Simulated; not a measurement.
# Monolayer 1H-NiS₂: bands and energy distribution curves

A single sheet of 1H-NiS₂, cut from the crystal (space group P6₃/mmc), with relaxed atoms (a = 3.417 Å in the plane). On the left, the states along lines of the zone; on the right, cuts at fixed wave vector, each scaled to its own maximum. Calculated with the PBEsol functional (a plane-wave cutoff of 420 eV and 12 × 12 × 1 k-points). Zero is the Fermi level.

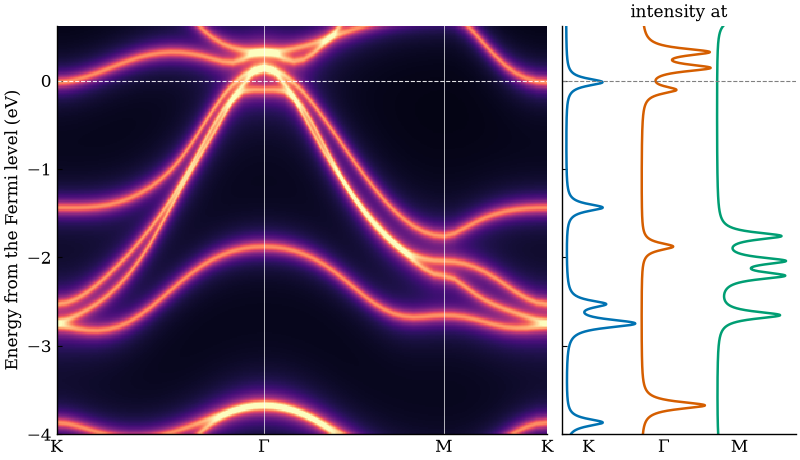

Bands cross the Fermi level on this path, so the sheet is a metal in this calculation. The curve at M has its uppermost filled peaks at −1.76, −2.04 and −2.21 eV.

For this picture levels are drawn 100 meV wide (full width at half height), and joined by number between the computed points, so a crossing can look like a narrow gap; bright means much weight. No photoemission matrix elements are included. Photoemission itself sees only the part below zero. Whether NiS₂ takes this crystal structure at room conditions isn't tested here. Spin–orbit coupling is left out.

Cost of the run (SCF, states at listed k-points, fields at the nuclei and DOS, PBEsol, spin-polarised, NiS2, 3 atoms, k-mesh 12×12×1, cutoff 420 eV): 20 s of wall time on 2 threads of Arm Neoverse V2, shared host.
